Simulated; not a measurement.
# Bands by layer and vacuum level of the (111) face of fcc Sr (6-atom slab), part 2 of 2

Wanted: the bands by layer, the work function or ionisation potential, and valence spectra of the (111) face of fcc Sr (6-atom slab).

DFT, PBEsol, plane-wave PAW, default files, scalar-relativistic.

So far, work function, upper face (eV): step 2 (relaxation) 2.59.

## Step 3: Layer-resolved bands, DOS and potential

This is the main run. States are solved along the surface zone's path and weighed by where they lie along the normal, since photoemission sees the top layers.

Input file input.yaml:

```yaml
crystal:
  lattice:
    - [4.3025326315, 0.0, 0.0]
    - [2.1512663157, 3.7261025595, 0.0]
    - [0.0, 0.0, 30.5650159147]
  atoms:
    - { symbol: Sr, position: [0.0, 0.0, 0.7754091339] }
    - { symbol: Sr, position: [0.3333333333, 0.3333333333, 0.6671922883] }
    - { symbol: Sr, position: [0.6666666667, 0.6666666667, 0.557467714] }
    - { symbol: Sr, position: [1.0, 0.0, 0.442532286] }
    - { symbol: Sr, position: [0.3333333333, 0.3333333333, 0.3328077117] }
    - { symbol: Sr, position: [0.6666666667, 0.6666666667, 0.2245908661] }
kpoints:
  mp_grid: { grid: [12, 12, 1] }
scf:
  occupations: { method: fermi_dirac, width: 0.05 }
  n_extra_bands: 18
hamiltonian:
  xc: pbesol
  pseudopotentials: { kind: paw }
output:
  forces: true
  write_potential: true
  volumetric_format: []
  efg: { contact_densities: true }
  dos:
    projected: true
    de: 0.05
    e_range: [-30, 12]
    method: { smearing: { sigma: 0.15, scheme: gaussian } }
  eigenstates:
    kpoints:
      - [-0.33333333, 0.33333333, 0.0]
      - [-0.36666667, 0.31666667, 0.0]
      - [-0.4, 0.3, 0.0]
      - [-0.43333333, 0.28333333, 0.0]
      - [-0.46666667, 0.26666667, 0.0]
      - [0.5, 0.25, 0.0]
      # [... 40 more points ...]
      - [-0.36666667, 0.26666667, 0.0]
      - [-0.35, 0.3, 0.0]
    e_range: [-8.0, 4.0]
    unfold:
      supercell_matrix: [[1, 0, 0], [0, 1, 0], [0, 0, 1]]
      layers:
        axis: 3
        edges: [0.093722, 0.278699, 0.445891, 0.554109, 0.7213, 0.906277]
```

Command:

```sh
$ dft run input.yaml --threads 4 --pin off --max-ram 10240MiB --backend cpu --events-out ev --progress --plain --runs-dir out
```

Numbers of over 12 decimals in the logs are rounded to 6 here.

The program printed:

```text
[...]
Sr: output.efg is read without spin–orbit coupling, which moves field gradients at and beside such atoms by some per cent and up to a factor of two; PAW files take it under magnetization.noncollinear and magnetization.spin_orbit
[...]
Crystal: 6 atoms, lattice volume = 490.008 Å³
Basis set: ecut = 420 eV, 9517 PW (Γ), exchange–correlation on 60×60×432 points (8 copies of the dense FFT grid, shifted against one another)
Bands: 48, of which v1, the nominal top of the filled ones, is band 30 counted from 1 (29 counted from 0)
Symmetry: 12 space group operations
[...]
k-points: 19 of 144
[...]
SCF iter   1: F=—  HF=-20952.584763 eV  |F-HF|=—  |Δ(HF+E_count)|=         —  Δρ=2.86e-3  dr2=2.88e0  ethr=1.77e-3  ⟨swp⟩=12.5  Hψ=6186  notcnv=0  defer=19
[...]
SCF iter   8: F=-20952.522577 eV  HF=-20952.522577 eV  |F-HF|=9.52e-9  |Δ(HF+E_count)|=   2.51e-9  Δρ=6.98e-7  dr2=8.82e-9  ethr=1.67e-10  ⟨swp⟩=11.0  Hψ=6094  notcnv=0
SCF 1 converged in 8 iterations: F = -20952.522577 eV  dr2 = 8.82e-9
[...]
NSCF: frozen V_eff on 48 k-points
[...]
SCF converged after 8 iterations
Free energy (F): -20952.522577 eV
[...]
Internal energy: -20952.460606 eV  (E = F + TS)
E sigma→0 (E₀):  -20952.491591 eV
Entropy (-TS):   -0.061972 eV (-10.329 meV/atom)
Fermi energy:    2.606736 eV
[...]
--- Forces (eV/Å), atoms counted from 1 ---
  atom   1  Sr     0.00000000     0.00000000    -0.00516033
  atom   2  Sr     0.00000000     0.00000000     0.02152071
  atom   3  Sr    -0.00000000     0.00000000    -0.11418207
  atom   4  Sr     0.00000000    -0.00000000     0.11418207
  atom   5  Sr    -0.00000000    -0.00000000    -0.02152071
  atom   6  Sr    -0.00000000    -0.00000000     0.00516033
  max |Σ_I F_I| component: 3.47e-18 eV/Å
--- PAW observables at the nuclei: V_zz in 10²¹ V/m², potentials from the cell's mean, atoms counted from 1 ---
  atom   1  Sr V_zz =    +4.131305   η = 0.0000   by run symmetry: allowed
            electrostatic potential = -5500.555395 V   contact ρ = 400407.759897 e/Å³
  atom   2  Sr V_zz =    +2.006597   η = 0.0000   by run symmetry: allowed
            electrostatic potential = -5500.999625 V   contact ρ = 400405.196465 e/Å³
  atom   3  Sr V_zz =    +1.170953   η = 0.0000   by run symmetry: allowed
            electrostatic potential = -5500.893833 V   contact ρ = 400405.075260 e/Å³
  atom   4  Sr V_zz =    +1.170953   η = 0.0000   by run symmetry: allowed
            electrostatic potential = -5500.893833 V   contact ρ = 400405.075260 e/Å³
  atom   5  Sr V_zz =    +2.006597   η = 0.0000   by run symmetry: allowed
            electrostatic potential = -5500.999625 V   contact ρ = 400405.196465 e/Å³
  atom   6  Sr V_zz =    +4.131305   η = 0.0000   by run symmetry: allowed
            electrostatic potential = -5500.555395 V   contact ρ = 400407.759897 e/Å³
--- Band table (eV; the first three rows and the last of 19) ---
  k-point 0: bands = [... 26 lower, -0.3572, 0.1609, 0.7857, 1.2947, 2.7607, 2.8931, 3.1589, 3.6376, ... 14 higher]
  k-point 1: bands = [... 26 lower, -0.2641, 0.2523, 0.8758, 1.3903, 2.7654, 2.9199, 3.1769, 3.6297, ... 14 higher]
  k-point 2: bands = [... 26 lower, 0.0056, 0.5148, 1.1318, 1.6599, 2.7696, 2.9886, 3.2299, 3.5921, ... 14 higher]
  k-point 18: bands = [... 26 lower, 2.3892, 2.3919, 2.5085, 2.5085, 2.6830, 2.6830, 2.7030, 2.9237, ... 14 higher]
```

It took 14 s on 4 threads of AMD EPYC 9R14 (Zen 4), shared host; peak memory 1.3 GiB.

This step gave:

- zero of energy: Fermi level
- share of occupied states in no projected shell: 0.0554 of the occupied states in the window
- DOS at the Fermi level: 7.918 states/eV/cell

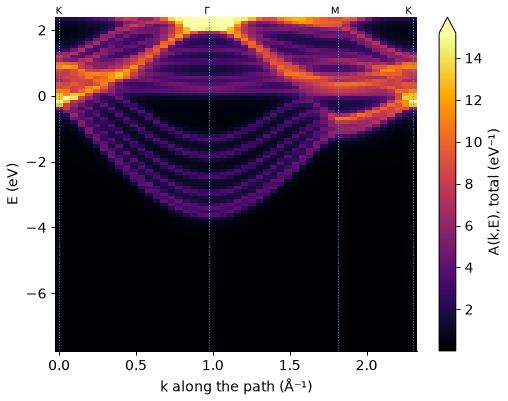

A(k,E), total over k along the path and E. Zero: Fermi level.

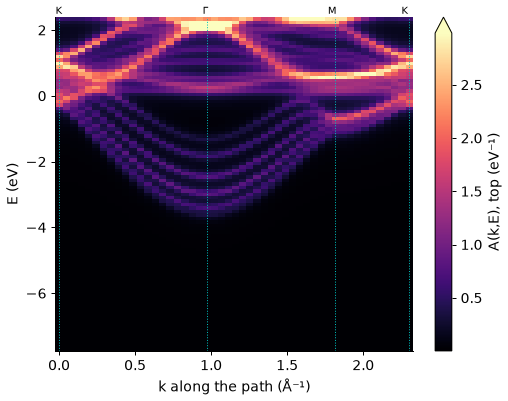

A(k,E), top over k along the path and E. Zero: Fermi level.

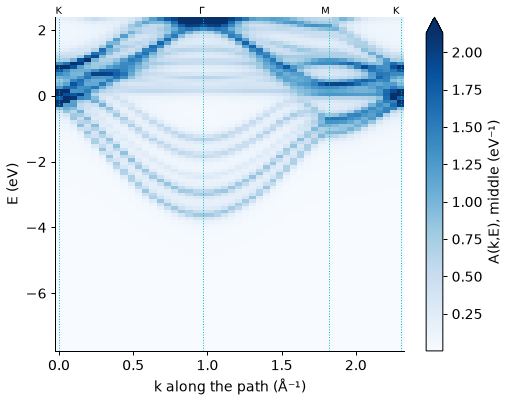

A(k,E), middle over k along the path and E. Zero: Fermi level.

Peaks of A(k,E) at the labelled points: for each region the eleven nearest the zero at most, each over 6 % of that point's highest, and the highest may be left out; weight and spread sum the levels within three half widths or 0.3 eV, so near peaks share levels. Peaks of the spectral function, the first 40 of 72 rows:

```
point  weight on  E (eV)  A (1/eV)  weight near the peak  rms spread of levels (eV)
    K      total    -0.2     15.99                     9                      0.138
    K      total    0.08     13.65                    10                      0.195
    K      total    0.32     9.866                     6                      0.169
    K      total    0.54       7.4                     6                      0.217
    K      total    0.86     11.12                     5                       0.11
    K      total    0.94     10.94                     7                      0.188
    K      total     1.2     7.899                     4                      0.126
    K        top    -0.2     2.083                 1.206                      0.141
    K        top    0.08     1.934                 1.282                      0.189
    K        top    0.32     1.357                 0.902                      0.188
    K        top    0.68     1.596                 1.391                      0.167
    K        top    0.96      2.94                 1.916                      0.187
    K        top     1.2     2.758                 1.412                      0.125
    K     middle   -0.22     2.374                 1.138                      0.147
    K     middle    0.08     3.316                 1.592                      0.159
    K     middle    0.84     2.282                 0.938                      0.097
    Γ      total    -3.4     3.953                     2                      0.112
    Γ      total   -2.96     3.594                     1                          0
    Γ      total   -2.44     3.483                     1                          0
    Γ      total   -1.82     3.479                     1                          0
    Γ      total   -1.32     3.412                     1                          0
    Γ      total    0.26     5.016                     3                      0.166
    Γ      total    0.54     4.094                     2                      0.133
    Γ      total    1.04     3.877                     1                          0
    Γ      total    1.44     4.098                     1                          0
    Γ      total    2.12     19.54                    12                      0.115
    Γ      total    2.28     22.34                    12                      0.115
    Γ        top   -3.38     0.701                 0.265                        0.1
    Γ        top   -2.96     0.874                 0.251                          0
    Γ        top   -2.44     0.807                 0.235                          0
    Γ        top   -1.82     0.632                 0.183                          0
    Γ        top   -1.32     0.362                 0.098                          0
    Γ        top    0.28       1.6                 0.827                      0.148
    Γ        top    0.54     0.889                 0.564                      0.127
    Γ        top    1.04      0.76                 0.194                          0
    Γ        top    1.44      0.76                 0.181                          0
    Γ        top    2.12     4.623                 2.077                      0.094
    Γ     middle   -3.62     0.806                 0.261                      0.055
    Γ     middle   -2.96     0.837                 0.251                          0
    Γ     middle   -2.44     0.293                 0.075                          0
```

The DOS has structure finer than the step of the table below, so its rows give means over 2 eV, whole bins alone (the curve runs from -20.9 to 2.08 eV). Peaks (eV: height): total -18.5: 70.5, 0.6: 18.1; Sr 4d* 0.6: 17.6; Sr 5s -1.8: 3.45, -0.8: 4.44; Sr 5p -2.3: 0.0366, -1.8: 0.0483, -1.3: 0.0459; Sr 4p -18.5: 70.3.

* holds the states left over by the projection beside any projected weight of its own. Table of DOS by E, zero at the Fermi level; means over each step; values in states/eV/cell:

```
E (eV)  total  Sr 4d*   Sr 5s    Sr 5p  Sr 4p
   -18   17.0       0  0.0444        0   17.0
   -16      0       0       0        0      0
   -14      0       0       0        0      0
   -12      0       0       0        0      0
   -10      0       0       0        0      0
    -8      0       0       0        0      0
    -6      0       0       0        0      0
    -4  0.278  8.2e-4   0.275  0.00202      0
    -2   2.95   0.183    2.74   0.0331      0
     0   9.85    7.94    1.91   0.0100      0
```

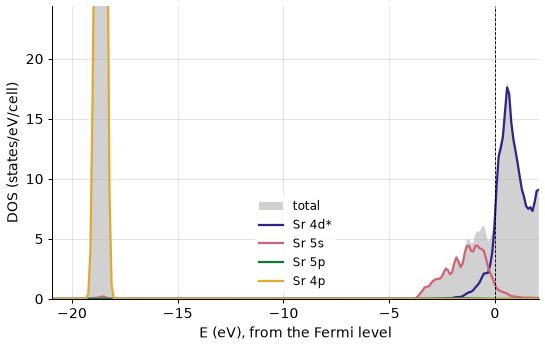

DOS against E. The peaks of deep states run off the scale.

Sums over each group's atoms; a table of it gives point samples, which can step over narrow peaks. The DOS of the group by E, zero at the Fermi level; 7 of 12 lines; values in states/eV:

```csv
E (eV),other layers: Sr 5s,layer 1: Sr 5s,layer 3: Sr 5s,layer 2: Sr 5s,other layers: Sr 5p,layer 2: Sr 5p,layer 3: Sr 5p
-5.0,0,0,0,0,0,0,0
-2.5,0.978,0.315,0.358,0.304,0.0139,0.00584,0.00501
0.0,0.633,0.215,0.223,0.195,0.00220,8.2e-4,6.4e-4
```

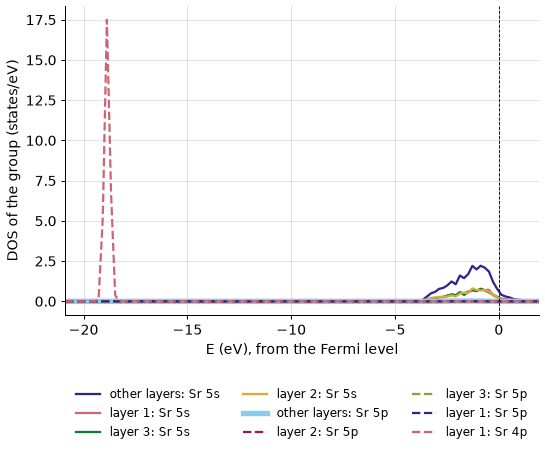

DOS of the group, plotted against E.

Simulated valence spectra by photon energy, shown to 13 eV, since a deeper line would dwarf them at some energies; the 100 % can be that line's tail at the edge; this run's widths, added to any smearing of the DOS itself: Gaussian 0.45 eV, Lorentzian 0.2 eV plus 0.03 an eV of depth. Intensity against binding energy, zero at the Fermi level; values in % of the maximum within 13 eV:

```csv
binding energy (eV),21.2 eV,150 eV,1486.7 eV,8047.8 eV
0,78.7,73.2,63.3,35.0
2,7.76,28.4,48.2,65.3
4,0.491,2.90,6.58,6.27
6,0.160,1.97,5.45,3.59
8,0.0830,2.50,7.29,4.54
10,0.0510,3.65,10.9,6.67
12,-,6.09,18.3,11.2
```

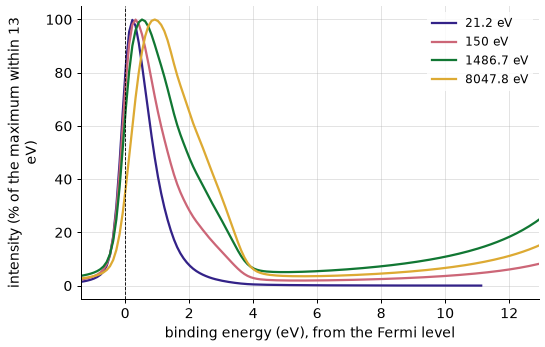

Intensity, plotted against binding energy.

Maxima picked by a test of local sharpness, so broad peaks and shoulders can be missing; peaks within 0.45 eV of a curve's cut are left out. Valence peaks, by row:

```csv
photon energy (eV),binding energy (eV),height (% of the maximum within 13 eV),main shell,its share (%)
21.2,0.25,100,Sr 4d*,98.72
150,18.65,1335,Sr 4p,99.96
150,0.3,100,Sr 4d*,77.63
1487,18.6,4056,Sr 4p,99.98
1487,0.55,100,Sr 5s,55.21
8048,18.6,2467,Sr 4p,99.94
8048,0.9,100,Sr 5s,95.58
```

The planar mean, electrostatic potential oscillates, so the rows of the table below give means over windows of 3.4 Å about each position, cut where the curve ends. Its maxima inside the range that stand out by 2 % of the span (Å: eV): 8.5: 1.36, 11.9: 1.42, 15.3: 1.70, 18.7: 1.42, 22.1: 1.36. Its minima: 6.8: -14.4, 10.2: -14.4, 13.6: -14.3, 17.0: -14.3, 20.4: -14.4, 23.8: -14.4.

From the Fermi level. Table of planar mean, electrostatic potential by z; means over each step:

| z (Å) | planar mean, electrostatic potential (eV) |
| --- | --- |
| 1.70 | 2.59 |
| 5.10 | -0.828 |
| 8.50 | -4.52 |
| 11.90 | -4.29 |
| 15.30 | -3.53 |
| 18.70 | -4.29 |
| 22.10 | -4.52 |
| 25.50 | -0.659 |
| 28.90 | 2.59 |

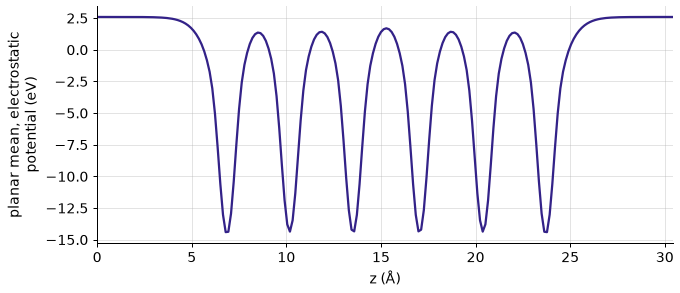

Planar mean, electrostatic potential against z.

The spectra weight each projected shell by its atomic cross section (Dirac–Hartree–Slater) and angular factor, for unpolarised light with the analyser at 54.7° from the beam. Broadening, on top of any smearing of the DOS itself: a Gaussian of 0.45 eV and a Lorentzian of 0.2 eV plus 0.03 times the binding energy (full widths), Fermi edge at 300 K. Each atom is damped by exp[−depth/(λ cos θ)], θ = 30° from the normal, λ from the universal curve. Curves are cut 10 eV under the photon energy, above any shell that the free atom's threshold puts out of reach, or at the lower edge of the window: 11.2 eV at 21.2 eV, 20.9 eV at 150 eV, 20.9 eV at 1486.7 eV and 20.9 eV at 8047.8 eV. A star in tables and legends marks shells that hold the states left over by the projection (5.5 % of the filled ones), a stand-in for orbitals that the files don't project on. Dipole terms alone, which is rough above 3 keV; no background, satellites or final-state effects.

How the area divides among the shells (%):

| shell | 21.2 eV | 150 eV | 1486.7 eV | 8047.8 eV |
| --- | --- | --- | --- | --- |
| Sr 5s | 4.1 | 3.5 | 2.3 | 5.6 |
| Sr 4p | 0.0 | 92.3 | 96.7 | 94.2 |
| Sr 4d* | 95.8 | 4.2 | 1.0 | 0.2 |

Cross sections used, in Mb an electron:

| shell | 21.2 eV | 150 eV | 1486.7 eV | 8047.8 eV |
| --- | --- | --- | --- | --- |
| Sr 5s | 0.031 | 0.0066 | 1.6e-4 | 5.2e-6 |
| Sr 4p | - | 0.046 | 0.0018 | 2.3e-5 |
| Sr 4d* | 2.5 | 0.028 | 2.4e-4 | 5.6e-7 |

Regions along c: top from 22.0 to 27.7 Å, middle from 13.6 to 16.9 Å. The middle region lies between layers and holds no atom.

States with weight above 0.08 nearest the zero at K of the zone, within the window kept, -3.6 to 2.4 eV (levels that the program groups as degenerate share a row):

| E (eV) | weight, total | weight, top | weight, middle |
| --- | --- | --- | --- |
| -0.28 | 1.00 | 0.16 | 0.17 |
| -0.22 | 2.00 | 0.13 | 0.45 |
| -0.21 | 1.00 | 0.23 | 0.04 |
| -0.10 | 2.00 | 0.26 | 0.07 |
| 0.08 | 2.00 | 0.29 | 0.42 |
| 0.10 | 1.00 | 0.14 | 0.52 |
| 0.32 | 2.00 | 0.23 | 0.10 |
| 0.53 | 1.00 | 0.24 | 0.09 |
| 0.67 | 1.00 | 0.21 | 0.20 |
| 0.84 | 2.00 | 0.30 | 0.55 |

States with weight above 0.08 nearest the zero at Γ of the zone, within the window kept, -3.6 to 2.4 eV (levels that the program groups as degenerate share a row):

| E (eV) | weight, total | weight, top | weight, middle |
| --- | --- | --- | --- |
| -1.82 | 1.00 | 0.18 | 0.16 |
| -1.31 | 1.00 | 0.10 | 0.19 |
| 0.15 | 1.00 | 0.26 | 0.12 |
| 0.29 | 1.00 | 0.37 | 0.04 |
| 0.55 | 1.00 | 0.20 | 0.17 |
| 1.03 | 1.00 | 0.19 | 0.16 |
| 1.43 | 1.00 | 0.18 | 0.16 |
| 2.02 | 1.00 | 0.14 | 0.09 |
| 2.09 | 2.00 | 0.47 | 0.23 |
| 2.12 | 2.00 | 0.73 | 0.06 |

States with weight above 0.08 nearest the zero at M of the zone, within the window kept, -3.6 to 2.4 eV (levels that the program groups as degenerate share a row):

| E (eV) | weight, total | weight, top | weight, middle |
| --- | --- | --- | --- |
| -0.72 | 1.00 | 0.14 | 0.27 |
| -0.67 | 1.00 | 0.27 | 0.02 |
| -0.66 | 1.00 | 0.18 | 0.13 |
| 0.05 | 1.00 | 0.08 | 0.29 |
| 0.13 | 1.00 | 0.21 | 0.07 |
| 0.26 | 1.00 | 0.20 | 0.09 |
| 0.35 | 1.00 | 0.01 | 0.42 |
| 0.35 | 1.00 | 0.09 | 0.09 |
| 0.60 | 1.00 | 0.49 | 0.00 |
| 0.60 | 1.00 | 0.49 | 0.00 |

The largest force component on a free atom is 0.022 eV/Å, so the atoms are at rest for these settings too. At the Fermi level the DOS is 7.92 states/eV a cell.

## Step 4: Other settings: crystal.symmetry = {"detect": false}

This step: DFT, PBEsol, plane-wave PAW, default files, scalar-relativistic; changed: crystal.symmetry = {"detect": false}.

Some settings are changed to see whether the read-outs move.

Input file input.yaml:

```yaml
crystal:
  lattice:
    - [4.3025326315, 0.0, 0.0]
    - [2.1512663157, 3.7261025595, 0.0]
    - [0.0, 0.0, 30.5650159147]
  atoms:
    - { symbol: Sr, position: [0.0, 0.0, 0.7754091339] }
    - { symbol: Sr, position: [0.3333333333, 0.3333333333, 0.6671922883] }
    - { symbol: Sr, position: [0.6666666667, 0.6666666667, 0.557467714] }
    - { symbol: Sr, position: [1.0, 0.0, 0.442532286] }
    - { symbol: Sr, position: [0.3333333333, 0.3333333333, 0.3328077117] }
    - { symbol: Sr, position: [0.6666666667, 0.6666666667, 0.2245908661] }
  symmetry: { detect: false }
kpoints:
  mp_grid: { grid: [12, 12, 1] }
scf:
  occupations: { method: fermi_dirac, width: 0.05 }
  n_extra_bands: 18
hamiltonian:
  xc: pbesol
  pseudopotentials: { kind: paw }
output:
  forces: true
  write_potential: true
  volumetric_format: []
  dos:
    projected: true
    de: 0.05
    e_range: [-30, 12]
    method: { smearing: { sigma: 0.15, scheme: gaussian } }
```

The program printed:

```text
[...]
Crystal: 6 atoms, lattice volume = 490.008 Å³
Basis set: ecut = 420 eV, 9517 PW (Γ), exchange–correlation on 60×60×432 points (8 copies of the dense FFT grid, shifted against one another)
Bands: 48, of which v1, the nominal top of the filled ones, is band 30 counted from 1 (29 counted from 0)
Symmetry: 1 space group operations
k-points: 74 of 144 (time reversal used)
[...]
SCF iter   1: F=—  HF=-20952.584784 eV  |F-HF|=—  |Δ(HF+E_count)|=         —  Δρ=2.86e-3  dr2=2.88e0  ethr=1.77e-3  ⟨swp⟩=12.6  Hψ=24155  notcnv=0  defer=74
[...]
SCF iter   8: F=-20952.522577 eV  HF=-20952.522577 eV  |F-HF|=9.45e-9  |Δ(HF+E_count)|=   1.60e-9  Δρ=6.96e-7  dr2=8.77e-9  ethr=1.67e-10  ⟨swp⟩=11.0  Hψ=23935  notcnv=0
SCF 1 converged in 8 iterations: F = -20952.522577 eV  dr2 = 8.77e-9
[...]
SCF converged after 8 iterations
Free energy (F): -20952.522577 eV
[...]
Internal energy: -20952.460605 eV  (E = F + TS)
E sigma→0 (E₀):  -20952.491591 eV
Entropy (-TS):   -0.061972 eV (-10.329 meV/atom)
Fermi energy:    2.606737 eV
[...]
--- Forces (eV/Å), atoms counted from 1 ---
  atom   1  Sr     0.00000000     0.00000002    -0.00516003
  atom   2  Sr     0.00000001    -0.00000001     0.02151995
  atom   3  Sr     0.00000001     0.00000001    -0.11418129
  atom   4  Sr    -0.00000001    -0.00000001     0.11418127
  atom   5  Sr    -0.00000001     0.00000000    -0.02152000
  atom   6  Sr    -0.00000001    -0.00000000     0.00516005
  max |Σ_I F_I| component: 5.28e-8 eV/Å
--- Band table (eV; the first three rows and the last of 74) ---
  k-point 0: bands = [... 26 lower, -0.3572, 0.1610, 0.7857, 1.2947, 2.7607, 2.8931, 3.1589, 3.6376, ... 14 higher]
  k-point 1: bands = [... 26 lower, -0.2641, 0.2523, 0.8758, 1.3903, 2.7654, 2.9199, 3.1769, 3.6297, ... 14 higher]
  k-point 2: bands = [... 26 lower, 0.0056, 0.5148, 1.1318, 1.6599, 2.7696, 2.9886, 3.2299, 3.5921, ... 14 higher]
  k-point 73: bands = [... 26 lower, 1.7561, 1.8900, 1.9356, 1.9430, 2.6543, 2.7406, 2.8703, 2.9583, ... 14 higher]
```

Elapsed: 28 s, on 4 threads; peak memory 1.7 GiB; 1.8 min of CPU time.

This step gave:

* symmetry operations: 1
* share of occupied states in no projected shell: 0.0549 of the occupied states in the window

Maxima picked by a test of local sharpness, so broad peaks and shoulders can be missing; peaks within 0.45 eV of a curve's cut are left out. Valence peaks, by row:

```csv
photon energy (eV),binding energy (eV),height (% of the maximum within 13 eV),main shell,its share (%)
21.2,0.1,100,Sr 4d*,99.04
100,18.65,727.4,Sr 4p,99.92
100,0.55,100,Sr 5s,61.18
250,18.65,787.6,Sr 4p,99.97
250,0.15,100,Sr 4d*,84.75
1487,18.6,2221,Sr 4p,99.97
1487,0.55,100,Sr 5s,58.33
9252,18.6,1082,Sr 4p,99.92
9252,0.85,100,Sr 5s,95.67
```

Spectra as before, but with a recipe of its own (widths, and in some runs the light), which changes peak heights and what is resolved: Gaussian 0.1 eV, Lorentzian 0.2 eV plus 0.08 times the binding energy, unpolarised light, analyser at 90°, emission 0° from the normal, Fermi edge at 20 K; some photon energies differ too.

The work function move by 0.00 eV at most against the base run, and the converged energy is the same to the last digits.

## Step 5: What came out

| Item | Value |
| --- | --- |
| work function | 2.60 eV |

What this shows: The Fermi level of the (111) face of fcc Sr (6-atom slab) lies 2.60 eV below the vacuum. These regions are too coarse for a count of the upper face's surface states. At 21.2 eV the valence spectrum has its highest listed peak within 10.8 eV at 0.2 eV (Sr 4d*). At 1486.7 eV the valence spectrum has its highest listed peak within 13 eV at 0.6 eV (Sr 5s), and the deeper Sr 4p line at 18.6 eV is higher still (without the spin–orbit splitting that a measurement shows). The shell named is the one with most of the intensity, cross sections included, not always the one with most states there. Small or evenly spaced maxima in the DOS and spectra can be ripples of the k-mesh or the slab's few quantum-well levels.

[Logs are printed without paths, hosts, clocks, repeated set-up lines and the standing remarks that a program may print on its own settings, such as how far it seeks lower states.]

[Hosts, paths, dates, database ids (printed as entryN), source tags and the programs' standing remarks are cut or masked in the printed files.]

[Maps of the electrostatic potential energy from the program leave out the sawtooth potential of an applied field or a dipole correction, so their vacuum need not be flat; work functions include it.]
